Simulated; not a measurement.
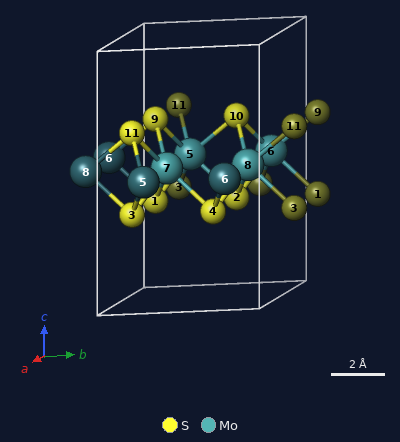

Figure 1. The structure as given in the input (ball-and-stick view of the cell of the calculation, with the vacuum cut short, seen slightly off an axis; neighbours outside the cell are drawn fainter; atoms are numbered from 1 in the order of the input). An atom can appear more than once, as a periodic image. Near neighbours in the periodic cell (some may lie outside the picture): S has 3 Mo at 2.40 Å; Mo has 6 S at 2.40 Å; Mo has 5 S at 2.40 Å.

## Geometry relaxation, with input and output: Mo4S7 (part 1 of 3)

System: Mo4S7 (slab, 11 atoms in the cell).
Method: DFT PBE+D3(BJ), scalar-relativistic, plane waves, PAW, spin-polarised.

The structure derives from a Materials Project entry. It belongs to a series of runs on one base structure; here: S vacancy, atoms relaxed. Figures and captions count atoms from 1; the log counts them from 0 in places.

## The program's output
```
Engine: dft, x86_64-unknown-linux-gnu
Pseudopotentials: kind: paw
Pseudopotential: S, paw, valence charge 6, recommended cutoff 420 eV (normal), S.paw
Pseudopotential: Mo, paw, valence charge 14, recommended cutoff 420 eV (normal), Mo.paw
Functional definition: PBE
  parameter kappa = 0.804
  parameter beta = 0.06672455060314922
  exchange = pbe_x(kappa = kappa, mu = beta*pi^2/3)
  correlation = pbe_c(beta = beta)
Crystal: 11 atoms, lattice volume = 797.546 Å³
Basis set: ecut = 420 eV, 15593 PW (Γ), exchange–correlation on 90×90×320 points (8 copies of the dense FFT grid, shifted against one another)
Bands: 61, of which v1, the nominal top of the filled ones, is band 49 counted from 1 (48 counted from 0)
Symmetry: 6 space group operations
k-points: 7 of 36 (time reversal used)
Non-local potential: S, projectors of the file, l = 0: 2, l = 1: 2, l = 2: 2
Non-local potential: Mo, projectors of the file, l = 0: 3, l = 1: 2, l = 2: 2, l = 3: 1
PAW form: soft (Blöchl's): semilocal exchange-correlation on the pseudo side does not see the compensation charge
PAW one-centre angular grid: S, 110 points (default); XC on 64 Gauss nodes
PAW one-centre angular grid: Mo, 590 points (default); XC on 64 Gauss nodes
Initial density: superposition of atomic densities (neutral atoms: chi_scale 0, normalization atom)
Starting moments: Σ|m| = 1.5 μB on 3 of 11 sites
Initial wavefunctions: pseudopotential atomic-orbital guess
Functional: x = pbe(κ = 0.804, μ = 0.2195149727645171), c = pbe(β = 0.06672455060314922)
SCF iter   1: F=—  HF=-26154.388486 eV  |F-HF|=—  |Δ(HF+E_count)|=         —  Δρ=2.23e-2 (↑2.23e-2 ↓1.91e-2)  dr2=1.99e1  dr2_m=7.79e-2  M=0.122 μB ∫|m|=0.832 μB  β_m=0.33  ethr=3.10e-3  p=-0.000 e·Å  D=-7.52e-10 V/Å  ΔV_dip=0.00 eV  dr2_dipole=2.33e-2  V_vac-E_F(+/−)=5.86/5.86 eV  ⟨swp⟩=8.0  Hψ=3994  notcnv=0
Mixer restart at iter 1: flushing history
efield: sawtooth ramp at fractional position 0.9800 (placed from the atoms, in the widest stretch of the axis that holds none; the zero of the levels goes with the place), width 0.0400; the density the first Hamiltonian is built on has a dipole p = -0.000 e·Å; the dipole correction subtracts the counter field D = -7.52e-10 V/Å, which shifts the + side's vacuum level by +0.00 eV against the − side's; the planar-averaged density in the ramp window peaks in size at 1.8e-6 e/Å³
preconditioner: auto → Resta (q_TF=auto, 1.924 Å⁻¹)  ε∞=2.8  [insulator: Δε(μ)=0.069 eV  Ē_g=8.067 eV  σ=0.050 eV  W_gap=0.60  n_scr=80 (ndim 8)  ℏωp=10.7 eV  f_vac=0.702  D(μ)=3.24/eV (n_scr^D=6)  ε∞_Penn≈2.8  vacuum switching on, ρ_ref=4.7e-3 e/Å³]
spin=Collinear: Resta preconditioning applied to the charge; magnetization (m = ρ↑ − ρ↓) channel mixes plain (no charge-response kernel on spin).
SCF iter   2: F=—  HF=-26150.672799 eV  |F-HF|=—  |Δ(HF+E_count)|=    3.72e0  Δρ=1.03e-2 (↑1.03e-2 ↓8.67e-3)  dr2=3.94e0  dr2_m=4.02e-2  M=0.065 μB ∫|m|=0.764 μB  β_m=0.32  ethr=3.10e-3  p=0.049 e·Å  D=1.11e-2 V/Å  ΔV_dip=-0.26 eV  dr2_dipole=1.43e-2  V_vac-E_F(+/−)=5.95/6.20 eV  ⟨swp⟩=3.0  Hψ=1831  notcnv=0  defer=87  κ⁻¹=1.0e0(r=1)
density mixer auto → broyden: gapped, with many states about μ (density of states about μ 0.46 of a free-electron gas's, 80 screened modes)
SCF iter   3: F=—  HF=-26149.924747 eV  |F-HF|=—  |Δ(HF+E_count)|=   7.48e-1  Δρ=6.70e-3 (↑6.70e-3 ↓5.88e-3)  dr2=1.12e0  dr2_m=2.44e-2  M=0.020 μB ∫|m|=0.650 μB  β_m=0.30  ethr=3.10e-3  p=0.012 e·Å  D=2.68e-3 V/Å  ΔV_dip=-0.06 eV  dr2_dipole=4.20e-5  V_vac-E_F(+/−)=5.78/5.84 eV  ⟨swp⟩=3.4  Hψ=1393  notcnv=0  defer=80  κ⁻¹=1.1e-1(r=2)
SCF iter   4: F=—  HF=-26149.673489 eV  |F-HF|=—  |Δ(HF+E_count)|=   2.51e-1  Δρ=3.62e-3 (↑3.62e-3 ↓3.47e-3)  dr2=2.92e-1  dr2_m=1.15e-2  M=0.003 μB ∫|m|=0.517 μB  β_m=0.30  ethr=1.14e-3  p=0.010 e·Å  D=2.36e-3 V/Å  ΔV_dip=-0.05 eV  dr2_dipole=8.23e-5  V_vac-E_F(+/−)=5.57/5.63 eV  ⟨swp⟩=2.6  Hψ=1335  notcnv=0  defer=77  κ⁻¹=8.8e-3(r=3)
SCF iter   5: F=—  HF=-26149.687046 eV  |F-HF|=—  |Δ(HF+E_count)|=         —  Δρ=1.59e-3 (↑1.59e-3 ↓1.55e-3)  dr2=3.36e-2  dr2_m=8.17e-3  M=0.000 μB ∫|m|=0.180 μB  β_m=0.30  ethr=2.98e-4  p=0.007 e·Å  D=1.70e-3 V/Å  ΔV_dip=-0.04 eV  dr2_dipole=6.86e-6  V_vac-E_F(+/−)=5.29/5.33 eV  ⟨swp⟩=2.4  Hψ=1344  notcnv=0  defer=76  κ⁻¹=8.8e-3(r=3)
SCF iter   6: F=—  HF=-26149.685090 eV  |F-HF|=—  |Δ(HF+E_count)|=   1.96e-3  Δρ=1.06e-3 (↑1.06e-3 ↓1.06e-3)  dr2=1.18e-2  dr2_m=4.43e-3  M=0.000 μB ∫|m|=0.145 μB  β_m=0.30  ethr=3.43e-5  p=0.006 e·Å  D=1.33e-3 V/Å  ΔV_dip=-0.03 eV  dr2_dipole=1.51e-5  V_vac-E_F(+/−)=5.27/5.30 eV  ⟨swp⟩=2.2  Hψ=1194  notcnv=0  defer=76  κ⁻¹=2.7e-4(r=4)
SCF iter   7: F=—  HF=-26149.685326 eV  |F-HF|=—  |Δ(HF+E_count)|=   2.35e-4  Δρ=3.67e-4 (↑3.51e-4 ↓3.67e-4)  dr2=1.43e-3  dr2_m=7.60e-4  M=0.000 μB ∫|m|=0.074 μB  β_m=0.30  ethr=1.21e-5  p=0.009 e·Å  D=2.06e-3 V/Å  ΔV_dip=-0.05 eV  dr2_dipole=4.03e-5  V_vac-E_F(+/−)=5.20/5.25 eV  ⟨swp⟩=2.6  Hψ=1453  notcnv=0  defer=76  κ⁻¹=1.1e-4(r=5)
SCF iter   8: F=—  HF=-26149.685568 eV  |F-HF|=—  |Δ(HF+E_count)|=   2.43e-4  Δρ=2.33e-4 (↑2.33e-4 ↓2.23e-4)  dr2=3.57e-4  dr2_m=2.49e-4  M=0.000 μB ∫|m|=0.048 μB  β_m=0.30  ethr=1.46e-6  p=0.008 e·Å  D=1.70e-3 V/Å  ΔV_dip=-0.04 eV  dr2_dipole=2.08e-6  V_vac-E_F(+/−)=5.19/5.23 eV  ⟨swp⟩=2.1  Hψ=1215  notcnv=0  defer=76  κ⁻¹=3.9e-6(r=6)
SCF iter   9: F=—  HF=-26149.685890 eV  |F-HF|=—  |Δ(HF+E_count)|=   3.21e-4  Δρ=7.45e-5 (↑7.45e-5 ↓6.43e-5)  dr2=1.94e-4  dr2_m=1.90e-5  M=0.000 μB ∫|m|=0.014 μB  β_m=0.34  ethr=3.64e-7  p=0.009 e·Å  D=1.96e-3 V/Å  ΔV_dip=-0.05 eV  dr2_dipole=1.81e-6  V_vac-E_F(+/−)=5.17/5.21 eV  ⟨swp⟩=2.5  Hψ=1663  notcnv=0  defer=76  κ⁻¹=4.0e-7(r=7)
SCF iter  10: F=—  HF=-26149.685886 eV  |F-HF|=—  |Δ(HF+E_count)|=   3.69e-6  Δρ=3.89e-5 (↑2.73e-5 ↓3.89e-5)  dr2=5.23e-5  dr2_m=3.06e-6  M=0.000 μB ∫|m|=0.006 μB  β_m=0.30  ethr=1.98e-7  p=0.008 e·Å  D=1.88e-3 V/Å  ΔV_dip=-0.04 eV  dr2_dipole=2.99e-7  V_vac-E_F(+/−)=5.16/5.20 eV  ⟨swp⟩=2.0  Hψ=1222  notcnv=0  defer=76  κ⁻¹=2.5e-7(r=8)
SCF iter  11: F=—  HF=-26149.685887 eV  |F-HF|=—  |Δ(HF+E_count)|=   7.18e-7  Δρ=2.08e-5 (↑2.08e-5 ↓1.07e-5)  dr2=6.70e-6  dr2_m=1.14e-6  M=0.000 μB ∫|m|=0.004 μB  β_m=0.31  ethr=5.33e-8  p=0.008 e·Å  D=1.90e-3 V/Å  ΔV_dip=-0.04 eV  dr2_dipole=2.01e-9  V_vac-E_F(+/−)=5.16/5.21 eV  ⟨swp⟩=2.2  Hψ=1200  notcnv=0  defer=76  κ⁻¹=5.1e-7(r=8)
SCF iter  12: F=—  HF=-26149.685887 eV  |F-HF|=—  |Δ(HF+E_count)|=   3.42e-7  Δρ=8.58e-6 (↑8.28e-6 ↓8.58e-6)  dr2=4.33e-7  dr2_m=4.18e-7  M=0.000 μB ∫|m|=0.002 μB  β_m=0.30  ethr=6.84e-9  p=0.008 e·Å  D=1.91e-3 V/Å  ΔV_dip=-0.04 eV  dr2_dipole=2.04e-9  V_vac-E_F(+/−)=5.16/5.21 eV  ⟨swp⟩=2.4  Hψ=1357  notcnv=0  defer=76  κ⁻¹=5.7e-7(r=8)
SCF iter  13: F=—  HF=-26149.685888 eV  |F-HF|=—  |Δ(HF+E_count)|=   4.87e-7  Δρ=5.19e-6 (↑5.19e-6 ↓4.19e-6)  dr2=1.58e-7  dr2_m=1.38e-7  M=0.000 μB ∫|m|=0.001 μB  β_m=0.30  ethr=4.42e-10  p=0.008 e·Å  D=1.91e-3 V/Å  ΔV_dip=-0.04 eV  dr2_dipole=2.98e-9  V_vac-E_F(+/−)=5.16/5.21 eV  ⟨swp⟩=2.0  Hψ=1485  notcnv=0  defer=76  κ⁻¹=5.1e-6(r=8)
SCF iter  14: F=-26149.685888 eV  HF=-26149.685888 eV  |F-HF|=4.39e-8  |Δ(HF+E_count)|=   2.29e-7  Δρ=2.32e-6 (↑1.86e-6 ↓2.32e-6)  dr2=9.27e-8  dr2_m=1.99e-8  M=0.000 μB ∫|m|=0.000 μB  ethr=1.61e-10  p=0.008 e·Å  D=1.92e-3 V/Å  ΔV_dip=-0.04 eV  dr2_dipole=4.84e-10  V_vac-E_F(+/−)=5.16/5.21 eV  ⟨swp⟩=10.8  Hψ=3905  notcnv=0
WARN: the starting moments were not kept: the SCF closed with an absolute magnetisation of 3.9e-4 μB, where they sum to 1.5 μB in size (3 sites). That is at most 0.1 of that sum. Measured as dr2_m measures the in/out step, that magnetisation stands 1.1e-8 eV from none, at or under the dr2_threshold of 4.0e-5 eV: it is no larger than a step whose dr2_m would equal this threshold. The system may hold no moment; this SCF shows only that its start led to no more than that. To try another start: raise the starting moments (crystal.atoms[].spin, magnetization.per_species, magnetization.initial_magnetization, or on a non-collinear deck that types none of these the spinor_matrix: blocks that start its atoms; where the total moment is fixed, keep their sum and leave initial_magnetization as it is; typed ones take the place of any that the run laid by itself, positive ones on a crystal's lanthanoids without a Hubbard term where scf.initial_density.shell_occupations: [] is typed) or, if the notice of its spin-set hold's release reads "site moments contracting" or "site moments show no strong build", lengthen the hold (scf.mixing.spin_hold: { on: { confirm: 4 } }). Each may lead to a state that holds a moment. A second SCF, from the converged charge density, with the starting moments and any scf.initial_density.shell_occupations laid on it anew, would have followed, and was not run: the deck does not ask for one (magnetization.retry_lost_moments is false, the default). To let it run, set magnetization.retry_lost_moments: true and run the deck again, where that key's refused combinations let it; where memory then withholds it, that run's warning says so.
SCF 1 converged in 14 iterations: F = -26149.685888 eV  dr2 = 9.27e-8
  greatest PAW one-centre occupation: 0.998 electrons in one spin orbital (limit 2), on the Mo atom at site 4 (counted from 0), in its partial waves of l = 0
relax step   1: F+E_penalty+E_count = -26149.68588790 eV  Δ(F+E_penalty+E_count) = +0.000e0 eV  max|allowed force component| = 6.169e-1 eV/Å  Δτ_max = 0.0000 Å  (14 SCF iters, dr2 threshold 4.00e-5 eV, accepted)
Initial density: handed on by an earlier stage of this run
Starting moments: Σ|m| = 1.5 μB on 3 of 11 sites; this step starts from the density that it was given
Initial wavefunctions: those handed on with the density
iter 1 solved again at ethr=5.53e-5 eV; its pass at ethr=3.10e-3 eV (dr2=5.42e-2 eV) is discarded
```

The PBE+D3(BJ) relaxation behind this (11 atoms in its input) needed 39 s (wall time) on 4 threads of Intel Xeon 6975P-C (Granite Rapids), with a peak memory of 1.8 GiB. Command: `dft run input.yaml --threads 4 --pin off --max-ram 8847MiB --backend cpu --events-out ev --progress --plain --runs-dir out`. The host was shared, and the program was a development build.
